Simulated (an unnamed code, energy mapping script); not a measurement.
# From total energies to J, by hand: EuO

Given the energies of a few magnetic orders of EuO, solve for the couplings by hand and predict the energy of an order left out.

Main program and level: unnamed code; PBEsol with U = 3 eV on Eu f, ortho-atomic projectors; plane waves, U on orthogonalised atomic orbitals unless named otherwise, collinear spin, no spin–orbit coupling.

**Measured values to reproduce.**

For EuO (bulk crystal), “Measurements of thermodynamic and transport properties of EuC2: a low-temperature analogue of EuO” (2011, arxiv:1103.0980) quotes earlier work: ordering temperature (Curie temperature, quoted) 69 K [literature value quoted in passing, without reference or sample details].

### Step 1. Starting point

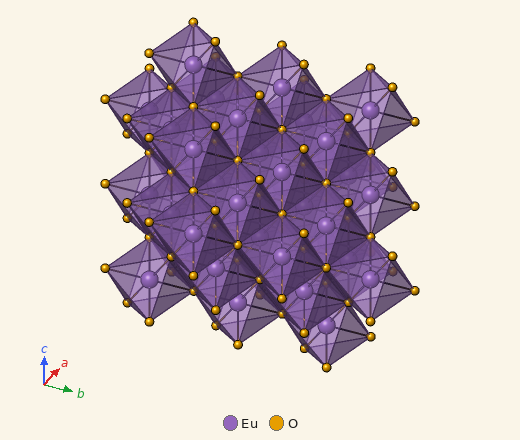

The starting structure, seen from a free direction (europium purple, oxygen orange). 1×2×2 cells are drawn. This picture shows the conventional cell, with its axes. Some periodic images of atoms are drawn too.

As a file:

```cif
data_structure
_symmetry_space_group_name_H-M 'P 1'
_symmetry_Int_Tables_number 1
_cell_length_a 3.6373
_cell_length_b 3.6373
_cell_length_c 3.6373
_cell_angle_alpha 60.000
_cell_angle_beta 60.000
_cell_angle_gamma 60.000
_cell_volume 34.03
loop_
_atom_site_label
_atom_site_type_symbol
_atom_site_fract_x
_atom_site_fract_y
_atom_site_fract_z
_atom_site_occupancy
Eu1 Eu 0.00000 0.00000 0.00000 1
O2 O 0.50000 0.50000 0.50000 1
```

### Step 2. Two of the runs

The parallel order and one order with opposed moments, in one cell and on one mesh:

Input file input.yaml:

```yaml
crystal:
  lattice:
    - [0.0, -2.57195, -2.57195]
    - [-2.57195, 0.0, -2.57195]
    - [2.57195, 2.57195, -5.1439]
  atoms:
    - { symbol: Eu, position: [0.5, 0.5, 0.5], spin: 7.0 }
    - { symbol: Eu, position: [0.0, 0.0, 0.0], spin: 7.0 }
    - { symbol: O, position: [0.75, 0.75, 0.75] }
    - { symbol: O, position: [0.25, 0.25, 0.25] }
magnetization:
  spin_polarized: true
kpoints:
  mp_grid: { grid: [13, 13, 13] }
hamiltonian:
  xc: pbesol
  hubbard:
    sites:
      - { species: Eu, l: f, u_eff: 3.0 }
      - { site: 0, l: f, u_eff: 3.0, starting_ns: [{ spin: up, occupation_matrix: eu1_major }, { spin: down, occupation_matrix: eu1_minor }] }
      - { site: 1, l: f, u_eff: 3.0, starting_ns: [{ spin: up, occupation_matrix: eu1_major }, { spin: down, occupation_matrix: eu1_minor }] }
    projectors: ortho-atomic
    occupation_matrices:
      eu1_major:
        matrix:
          - [0.973, 0.0, 0.0, 0.0, 0.0, 0.0, 0.0]
          - [0.0, 0.982, 0.0, 0.0, 0.0, 0.007, 0.0]
          - [0.0, 0.0, 0.982, 0.0, 0.0, 0.0, -0.007]
          - [0.0, 0.0, 0.0, 0.988, 0.0, 0.0, 0.0]
          - [0.0, 0.0, 0.0, 0.0, 0.975, 0.0, 0.0]
          - [0.0, 0.007, 0.0, 0.0, 0.0, 0.978, 0.0]
          - [0.0, 0.0, -0.007, 0.0, 0.0, 0.0, 0.978]
      eu1_minor:
        matrix:
          - [0.006, 0.0, 0.0, 0.0, 0.0, 0.0, 0.0]
          - [0.0, 0.004, 0.0, 0.0, 0.0, -0.002, 0.0]
          - [0.0, 0.0, 0.004, 0.0, 0.0, 0.0, 0.002]
          - [0.0, 0.0, 0.0, 0.002, 0.0, 0.0, 0.0]
          - [0.0, 0.0, 0.0, 0.0, 0.001, 0.0, 0.0]
          - [0.0, -0.002, 0.0, 0.0, 0.0, 0.005, 0.0]
          - [0.0, 0.0, 0.002, 0.0, 0.0, 0.0, 0.005]
scf:
  occupations: { method: fermi_dirac, width: 0.05 }
output:
  eigenvalues: true
```

The run is started by

```
> dft run input.yaml --threads 4 --pin off --max-ram 8192MiB --backend cpu --events-out ev --progress --plain --runs-dir out
```

Numbers of over 12 decimals in the logs are rounded to 6 here.

The program printed:

```text
[...]
k-point 1 ↑: bands = [... 19 lower, 12.6062, 12.8641, 12.8641, 12.8646, 12.8646, 12.8710, 12.8716, 12.8800, ... 9 higher]
  k-point 2 ↑: bands = [... 19 lower, 12.6142, 12.8473, 12.8473, 12.8714, 12.8745, 12.8745, 12.8748, 12.8796, ... 9 higher]
  k-point 594 ↓: bands = [... 19 lower, 17.9930, 19.4916, 19.6418, 19.8334, 19.9310, 20.0853, 20.0885, 20.1414, ... 9 higher]
Occupation matrices written to <dir>
[key lines of the parts left out:]
SCF converged after 16 iterations
Magnetization: 13.9999 μB (30.0000 up, 16.0000 down)
Free energy (F): -18456.280016 eV
Fermi energy:    13.355292 eV
```

The job ended after 71 s (4 threads of Arm Neoverse V2, shared host; peak memory 2.4 GiB; 4.3 min of CPU time).

input.yaml, as its differences from that of step 2:

```diff
@@ -7,3 +7,3 @@
     - { symbol: Eu, position: [0.5, 0.5, 0.5], spin: 7.0 }
-    - { symbol: Eu, position: [0.0, 0.0, 0.0], spin: 7.0 }
+    - { symbol: Eu, position: [0.0, 0.0, 0.0], spin: -7.0 }
     - { symbol: O, position: [0.75, 0.75, 0.75] }
@@ -20,3 +20,3 @@
       - { site: 0, l: f, u_eff: 3.0, starting_ns: [{ spin: up, occupation_matrix: eu1_major }, { spin: down, occupation_matrix: eu1_minor }] }
-      - { site: 1, l: f, u_eff: 3.0, starting_ns: [{ spin: up, occupation_matrix: eu1_major }, { spin: down, occupation_matrix: eu1_minor }] }
+      - { site: 1, l: f, u_eff: 3.0, starting_ns: [{ spin: up, occupation_matrix: eu1_minor }, { spin: down, occupation_matrix: eu1_major }] }
     projectors: ortho-atomic
```

The program printed:

```text
[...]
Crystal: 4 atoms, lattice volume = 68.053 Å³
Basis set: ecut = 420 eV, 1297 PW (Γ)
Bands: 36, of which v1, the nominal top of the filled ones, is band 23 counted from 1 (22 counted from 0)
Symmetry: 4 space group operations
k-points: 595 of 2197
[...]
Starting moments: Σ|m| = 14 μB on 2 of 4 sites
[...]
k-point 1 ↑: bands = [... 19 lower, 12.9760, 13.1090, 13.1983, 13.1983, 14.0284, 15.9080, 16.0760, 16.0760, ... 9 higher]
  k-point 2 ↑: bands = [... 19 lower, 12.9760, 13.0921, 13.1856, 13.1856, 14.2613, 15.8464, 16.1603, 16.1603, ... 9 higher]
  k-point 594 ↓: bands = [... 19 lower, 12.8576, 12.8746, 12.9857, 13.0547, 14.6670, 15.6425, 17.3325, 17.7415, ... 9 higher]
Occupation matrices written to <dir>
[key lines of the parts left out:]
SCF converged after 17 iterations
Magnetization: -0.0000 μB (23.0000 up, 23.0000 down)
Free energy (F): -18456.194004 eV
Fermi energy:    13.327955 eV
```

Wall time 75 s (4 threads); peak memory 2.5 GiB; 4.7 min of CPU time.

At zero occupation width the energies are -18456.27676 and -18456.18998 eV for 2 Eu atoms, so ΔE = 1000 × (-18456.18998 − (-18456.27676)) / 2 = 43.39 meV a magnetic atom.

### Step 3. The orders used, and who is opposed

Each order is measured in this way from the parallel run of its own cell. n counts, for a mean magnetic atom, the neighbours of each shell whose moment is opposed.

| order | ΔE (meV) | n at 3.64 Å (of 12) | n at 5.14 Å (of 6) |
| --- | --- | --- | --- |
| compensated +− in cell A | 43.39 | 6 | 6 |
| compensated +− in cell B | 41.15 | 8 | 0 |
| uncompensated ++− in cell C | ? | 5.33 | 1.33 |

Wanted: the couplings, and ΔE of the order “uncompensated ++− in cell C”.

### Step 4. The equations

With E = −Σ J e·e over ordered pairs of unit vectors, an atom's energy is −Σ J (z − 2n), since each opposed neighbour turns +1 into −1. Against the parallel order, ΔE = 2 Σ n J:

- 12 J₁ + 12 J₂ = 43.39
- 16 J₁ = 41.15

Cramer's rule: the determinant of the left side is D = -192; with the column of each J replaced by the energies it is D₁ = -493.8 and D₂ = -200.4. So J₁ = 2.57 meV and J₂ = 1.04 meV.

### Step 5. The order left out

ΔE = 10.66 × (2.57) + 2.66 × (1.04) = 30.19 meV.

### Step 6. Mean-field temperature

In the lowest order (parallel) a spin feels the field h = 2 J₀ m with J₀ = Σ J (z − 2n) = (2.57) × (12) + (1.04) × (6) = 37.13 meV. For classical unit spins m ≈ h/3k_BT near the transition, so k_BT = 2 J₀/3 and T = 2 × 37.13 / (3 × 0.08617) = 287 K.

### Step 7. What came out

```json
{
  "J₁, Eu–Eu at 3.64 Å": "2.57 meV",
  "J₂, Eu–Eu at 5.14 Å": "1.04 meV",
  "ΔE predicted for the withheld order": "30.2 meV",
  "ΔE of the withheld run": "30.4 meV",
  "mean-field temperature by hand": "287 K"
}
```

**Reading.** The hand solution predicts 30.19 meV and the withheld run gave 30.40 meV, a miss of 0.21 meV on a scale of 43.4 meV, so these shells carry the energies well. A least-squares fit to all 4 orders gives 2.65, 1.04 and -0.0275 meV, with a third shell at 6.30 Å that the hand model leaves out. The least-squares couplings give 289 K in mean field and 226 K by Monte Carlo, which keeps the fluctuations. Classical unit spins leave out the factor (S+1)/S, and mean field runs high for given couplings; the two errors pull opposite ways. Every order is gapless on its mesh at this level, so a short model of fixed moments is a rougher picture than for an insulator. This set was picked because its moments stay put and its equations are well conditioned; many sets are less well behaved. Shells left out of the hand model add to these values wherever the orders used reverse them, so each J is partly a sum. A fit with one more shell, at 7.27 Å, gives 2.6, 1.0, -0.024 and 0.041 meV and 291 K in mean field.

Computed beside measured:

| quantity | measured | mean field, by hand | Monte Carlo, fitted couplings |
| --- | --- | --- | --- |
| ordering temperature (classical spins) (K) | 69 | 287 (+316.3 %) | 226 (+228.0 %) |

Measured values from arxiv:1103.0980 (2011).

How well it matches: For the ordering temperature, of the levels listed nearest comes Monte Carlo, fitted couplings (+228.0 %, a clear miss) and farthest mean field, by hand (+316.3 %, a clear miss). No cell relaxation is part of this session.

[Logs and program files are shortened in this print: banners, set-up blocks, solver, clock and traceback lines can be left out without a mark of their own.]

[Logs are printed without paths, hosts, clocks, repeated set-up lines and the standing remarks that a program may print on its own settings, such as how far it seeks lower states.]

[Hosts, paths, dates, database ids (printed as entryN), source tags and the programs' standing remarks are cut or masked in the printed files.]

[Where a cell is said to come from a database of computed structures, the database is the Materials Project.]
